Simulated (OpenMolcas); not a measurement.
**Run report: Ni²⁺, multiconfigurational calculation**

- system: Ni²⁺, among 6 point charges of −1.3 e at 1.95 Å, trigonal antiprism (D3d), axial distortion 1.11, whose field is part of the energies.
- method: state-averaged SS-CASPT2, IPEA shift 0.25, imaginary shift 0.1 hartree, closed shells 3s 3p correlated, active space 8 electrons in the shell 3d, basis ANO-RCC-VTZP, DKH2 scalar Hamiltonian, spin-orbit coupling by RASSI with atomic mean-field integrals (OpenMolcas)

### Input file
```
&GATEWAY
Coord
1

Ni 0.0 0.0 0.0
Basis=ANO-RCC-VTZP
Group=XYZ
NoMove
AngMom=0.0 0.0 0.0
AMFI
XField
3 Angstrom 0
0.000000 1.701476 0.952618 -1.300000
1.473521 -0.850738 0.952618 -1.300000
1.473521 0.850738 -0.952618 -1.300000
&SEWARD
&RASSCF
FileOrb=start.orb
Symmetry=1
Spin=3
nActEl=8 0 0
Inactive=3 6
Ras2=5 0
CIRoot=10 10 1
SDav=10
CIMx=300
Iter=120 100
PrWF=0.3
OrbListing=Nothing
MaxOrb=0
>>> COPY $Project.JobIph JOB001
&RASSCF
FileOrb=start.orb
Symmetry=1
Spin=1
nActEl=8 0 0
Inactive=3 6
Ras2=5 0
CIRoot=15 15 1
SDav=15
CIMx=300
Iter=120 100
PrWF=0.3
OrbListing=Nothing
MaxOrb=0
>>> COPY $Project.JobIph JOB002
&RASSI
NrOfJobIphs=2 10 15
1 2 3 4 5 6 7 8 9 10
1 2 3 4 5 6 7 8 9 10 11 12 13 14 15
IphNames
JOB001
JOB002
EJob
SpinOrbit
DIPRint=1.0
SOCoupling=1000.0
Subsets=2
Property=9
'ANGMOM' 1 'ANGMOM' 2 'ANGMOM' 3 'MLTPL  1' 1 'MLTPL  1' 2 'MLTPL  1' 3
'AMFI' 1 'AMFI' 2 'AMFI' 3
SOProperty=3
'ANGMOM' 1 'ANGMOM' 2 'ANGMOM' 3
>>> COPY JOB001 $Project.JobIph
&CASPT2
Multistate=10 1 2 3 4 5 6 7 8 9 10
NoMult
Frozen=2 3
IPEA=0.25
Imaginary=0.1
MaxIter=60
WThr=0.0 0.3 0.05
PrWF=0.5
NoMix
>>> COPY JOB002 $Project.JobIph
&CASPT2
Multistate=15 1 2 3 4 5 6 7 8 9 10 11 12 13 14 15
NoMult
Frozen=2 3
IPEA=0.25
Imaginary=0.1
MaxIter=60
WThr=0.0 0.3 0.05
PrWF=0.5
NoMix
```

The file start.orb holds starting orbitals from an earlier step. A driver script formed the levels outside the program, from RASSI's spin-orbit matrix and the CASPT2 energies (for multi-state variants, the effective Hamiltonian), averaged over the components of each term or state. The log and the time are those of the CASPT2 step.

Hardware: 1 thread of Arm Neoverse V2, 24 GiB of memory available, shared host.

Command:
```bash
OMP_NUM_THREADS=1 MOLCAS_MEM=1689 MOLCAS_PROJECT=a pymolcas a.inp > a.log  # once for each step of the input, in one work folder
```

### The program's output (extracts)
```
--- CASPT2 ---
Orbital specifications:
      -----------------------

      Symmetry species                           1   2
                                                ag  au
      Frozen orbitals                            2   3
      Inactive orbitals                          1   3
      Active orbitals                            5   0
      Secondary orbitals                        22  23
      Deleted orbitals                           0   0
      Number of basis functions                 30  29
Type of calculation                        SS-CASPT2
      Fock operator                              state-specific
      IPEA shift                                 0.25
      Real shift                                 0.00
      Imaginary shift                            0.10
      The input orbitals will be transformed to quasi-canonical
Reference energy:       -1522.4672008023
      E2 (Non-variational):      -0.6334276893
      Shift correction:          -0.0001244973
      E2 (Variational):          -0.6335521867
      Total energy:           -1523.1007529890
      Residual norm:              0.0000003905
      Reference weight:           0.93362
      Contributions to the CASPT2 correlation energy
      Active & Virtual Only:         -0.2721622633
      One Inactive Excited:          -0.2738522824
      Two Inactive Excited:          -0.0874131437
Reference energy:       -1522.4580170410
      E2 (Non-variational):      -0.6358950946
      Shift correction:          -0.0001295157
      E2 (Variational):          -0.6360246104
      Total energy:           -1523.0940416514
      Residual norm:              0.0000003532
      Reference weight:           0.93263
      Contributions to the CASPT2 correlation energy
      Active & Virtual Only:         -0.2738165014
      One Inactive Excited:          -0.2745743954
      Two Inactive Excited:          -0.0875041979
::    CASPT2 Root  1     Total energy:  -1523.10075299
::    CASPT2 Root  2     Total energy:  -1523.09404165
::    CASPT2 Root  3     Total energy:  -1523.08708303
::    CASPT2 Root  4     Total energy:  -1523.08722584
::    CASPT2 Root  5     Total energy:  -1523.07593204
::    CASPT2 Root  6     Total energy:  -1523.07602856
::    CASPT2 Root  7     Total energy:  -1523.07246330
::    CASPT2 Root  8     Total energy:  -1523.02441335
::    CASPT2 Root  9     Total energy:  -1523.00392238
::    CASPT2 Root 10     Total energy:  -1523.00396285
--- CASPT2 ---
Orbital specifications:
      -----------------------

      Symmetry species                           1   2
                                                ag  au
      Frozen orbitals                            2   3
      Inactive orbitals                          1   3
      Active orbitals                            5   0
      Secondary orbitals                        22  23
      Deleted orbitals                           0   0
      Number of basis functions                 30  29
Type of calculation                        SS-CASPT2
      Fock operator                              state-specific
      IPEA shift                                 0.25
      Real shift                                 0.00
      Imaginary shift                            0.10
      The input orbitals will be transformed to quasi-canonical
Reference energy:       -1522.3845133081
      E2 (Non-variational):      -0.6512053479
      Shift correction:          -0.0001329376
      E2 (Variational):          -0.6513382855
      Total energy:           -1523.0358515936
      Residual norm:              0.0000002832
      Reference weight:           0.93039
      Contributions to the CASPT2 correlation energy
      Active & Virtual Only:         -0.2816471512
      One Inactive Excited:          -0.2749266426
      Two Inactive Excited:          -0.0946315541
Reference energy:       -1522.3845133060
      E2 (Non-variational):      -0.6513103427
      Shift correction:          -0.0001329585
      E2 (Variational):          -0.6514433012
      Total energy:           -1523.0359566072
      Residual norm:              0.0000002959
      Reference weight:           0.93037
      Contributions to the CASPT2 correlation energy
      Active & Virtual Only:         -0.2817116311
      One Inactive Excited:          -0.2749526622
      Two Inactive Excited:          -0.0946460494
::    CASPT2 Root  1     Total energy:  -1523.03585159
::    CASPT2 Root  2     Total energy:  -1523.03595661
::    CASPT2 Root  3     Total energy:  -1523.03265745
::    CASPT2 Root  4     Total energy:  -1523.02228082
::    CASPT2 Root  5     Total energy:  -1523.02224091
::    CASPT2 Root  6     Total energy:  -1522.99555880
::    CASPT2 Root  7     Total energy:  -1522.99547772
::    CASPT2 Root  8     Total energy:  -1522.99399287
::    CASPT2 Root  9     Total energy:  -1522.99229773
::    CASPT2 Root 10     Total energy:  -1522.98150133
::    CASPT2 Root 11     Total energy:  -1522.98139633
::    CASPT2 Root 12     Total energy:  -1522.96789226
::    CASPT2 Root 13     Total energy:  -1522.96773069
::    CASPT2 Root 14     Total energy:  -1522.96461990
::    CASPT2 Root 15     Total energy:  -1522.84752922
```

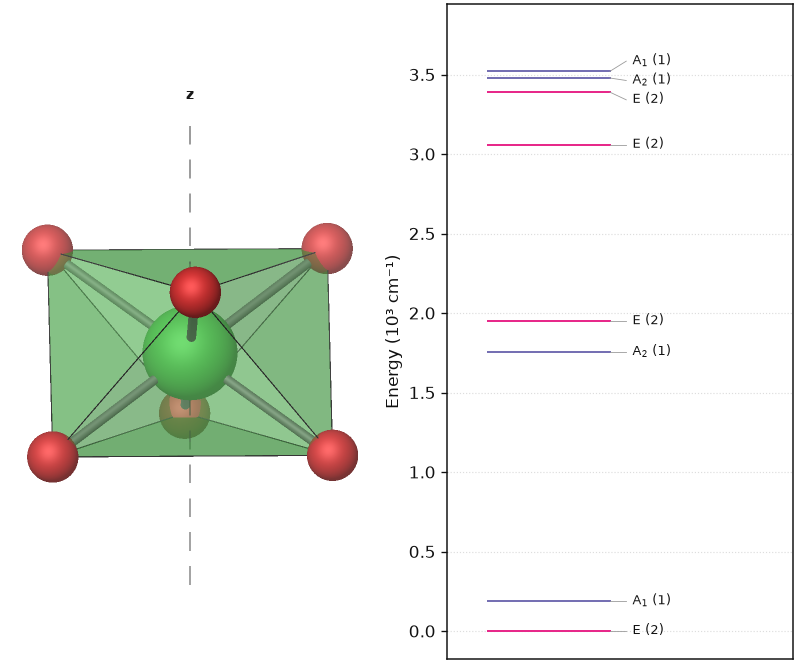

*Ni²⁺ (3d⁸) among 6 point charges of −1.3 e at 1.95 Å, arranged as: trigonal antiprism (D3d), axial distortion 1.11, with its levels. Labels give the representation in O, Td, D4 or D3 as the site allows (double group for half-integer spin) where it could be assigned and, in brackets, the degeneracy; spin-free states, where drawn, share the zero of the spin-orbit levels.*

The ground level is E, doubly degenerate, 100 % from states of spin multiplicity 3. Its principal g values are 0.00, 0.00 and 7.24, easy-axis. The next level lies at 187 cm⁻¹ (A₁).

### Results in brief

```
                                 quantity                value
                                  outcome            converged
      energy of the lowest spin-free term  −1523.10075 hartree
    energy of the lowest spin-orbit level  −1523.10271 hartree
                CASPT2 correlation energy      −0.6336 hartree
largest spread among components of a term            35.5 cm⁻¹
                  lowest reference weight                0.925
                                wall time                2.7 s
```

### Remarks

To bear in mind: point charges lack covalency, field too small at true ligand charges.
